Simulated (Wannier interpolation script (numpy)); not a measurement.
# Spin Hall conductivity of InSb by two programs

InSb in the tetragonal space group I4̄m2, a = 5.889 Å and c = 3.273 Å. The same cell went through two programs with PBE and spin–orbit coupling: the unnamed code with PAW potentials and a cutoff of 420 eV, Quantum ESPRESSO with norm-conserving potentials and 925 eV. Both sets of Wannier functions (5 × 5 × 5 k-points) were summed by one script, so the plot compares the states and their Wannier functions, not the sum. The component σ^z_xy gives the flow along x of spin along z when the field points along y; the unit is (ħ/e) S/cm, and numbers given in ħ/2e are twice as large. Here x lies along a and z along c.

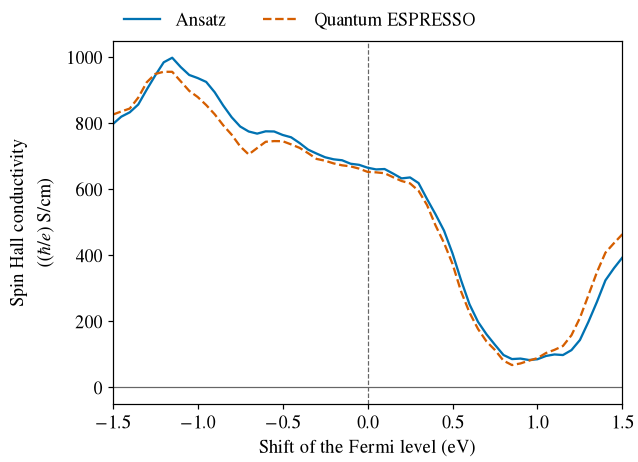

At the Fermi level the spin Hall conductivity σ^z_xy is 665 with the unnamed code and 652 (ħ/e) S/cm with Quantum ESPRESSO. Over the range shown the curves lie at most 90 (ħ/e) S/cm apart, at +1.35 eV, or 9 % of the largest value. What impurities add to the effect isn't part of this sum. This is not the usual form of InSb, which has the space group F4̄3m.

Values given without a source come from calculations.

Measured cost of this study's runs, whether or not they are used above (PBE, spin-orbit, InSb, 2 atoms), on shared hosts:

| program | run | k-mesh | cutoff | hardware | wall time |
| --- | --- | --- | --- | --- | --- |
| Wannier interpolation script | sums over meshes up to 95×95×95 | 5×5×5 | 420 eV | 2 threads of Arm Neoverse V2 | 33 s |
| Quantum ESPRESSO's pw.x | SCF | 7×7×7 | 925.2 eV | 2 MPI ranks of Arm Neoverse V2 | 1.7 min |
| Quantum ESPRESSO's pw.x | states at fixed density | 5×5×5 | 925.2 eV | 2 MPI ranks of Arm Neoverse V2 | 7.8 min |
| Wannier interpolation script | sums over meshes up to 95×95×95 | 5×5×5 | 925.2 eV | 2 threads of Arm Neoverse V2 | 41 s |

Each time is that of one step. Some steps read the files of earlier runs, which need not all be listed here.
